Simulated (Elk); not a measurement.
# LiCl: which peaks come from the k-mesh?

LiCl in the cubic space group Fm3̄m, with a = 5.143 Å. Two runs with PBEsol in Elk differ in the mesh of k-points alone. The plot shows ε₂, with Lorentzian lines of 0.20 eV full width.

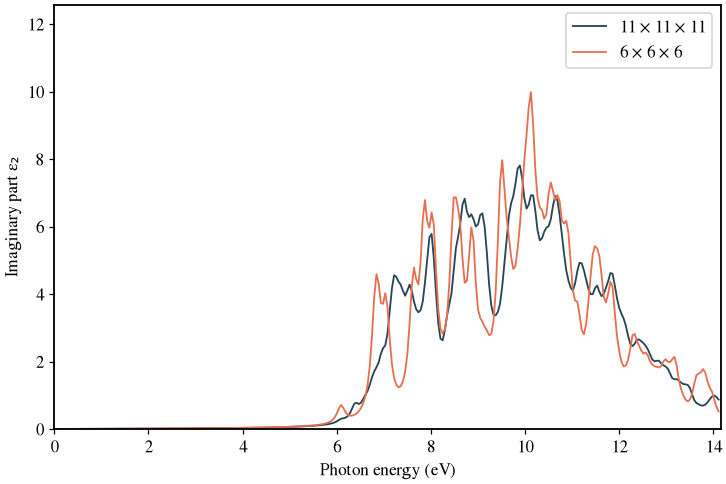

The two curves differ by up to 37 % of the tallest peak. The coarse mesh has peaks at 6.9, 7.9 and 9.5 eV where the fine one gives less than two thirds of the height. With few points each transition shows as a line of its own, so such peaks belong largely to the sampling, not to the crystal. The finer curve still shows ripples too, so it isn't settled either. The dielectric constant ε∞ is less sensitive: 3.20 on the coarse mesh and 3.19 on the fine one.

Values given without a source come from calculations.

Measured cost of this study's runs, whether or not they are used above (Elk, PBEsol, LAPW, LiCl, 2 atoms), all on 4 threads of Arm Neoverse V2, shared host:

| run | k-mesh | wall time |
| --- | --- | --- |
| SCF | 11×11×11 | 6.2 s |
| independent-particle spectrum | 11×11×11 | 0.77 s |
| SCF | 6×6×6 | 2.3 s |
| independent-particle spectrum | 6×6×6 | 0.22 s |

Each time is that of one step. Some steps read the files of earlier runs, which need not all be listed here.
